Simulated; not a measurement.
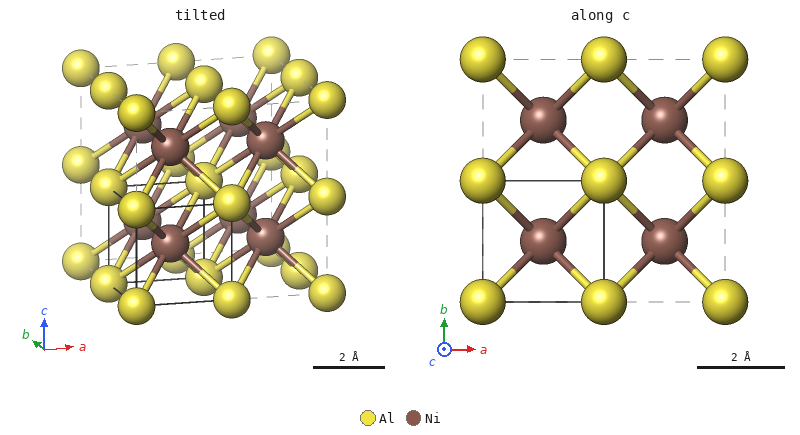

Crystal structure, ball-and-stick style, seen slightly off an axis and along the c axis. The solid frame is a single conventional unit cell within a 2×2×2 block. Cell: a = 2.814 Å, b = 2.814 Å, c = 2.814 Å, α = 90.00°, β = 90.00°, γ = 90.00°.

Notes on the structure:

- The formula is AlNi.
- It belongs to space group Pm-3m (No. 221) and has a primitive cubic lattice.
- Among the common structure types it is caesium chloride (CsCl, B2) type.
- Content of the cell: 1 Al, 1 Ni (Z = 1).
- Each Al has eight Ni in a cubic arrangement at about 2.4 Å. Each Ni atom is coordinated by eight Al in a cubic arrangement at about 2.4 Å.
- The bonds build a three-dimensional framework.

Its origin is a structure listed in the Materials Project. It was relaxed with the program, DFT PBEsol, scalar-relativistic, plane waves, PAW under a constraint or pressure on the cell, so some stress remains.

At this level of theory the cell isn't at rest (compressed, at 10 GPa), so its distances can differ from those at equilibrium, the more so the softer the solid.

The PBEsol cell relaxation behind this (2 atoms in its input) took 18 s on one thread of Intel Xeon 6975P-C (Granite Rapids), with a peak memory of 0.45 GiB. The command was `dft run input.yaml --threads 1 --pin off --max-ram 3072MiB --backend cpu --events-out ev --progress --plain --runs-dir out`. The host was shared, and the program was a development build.
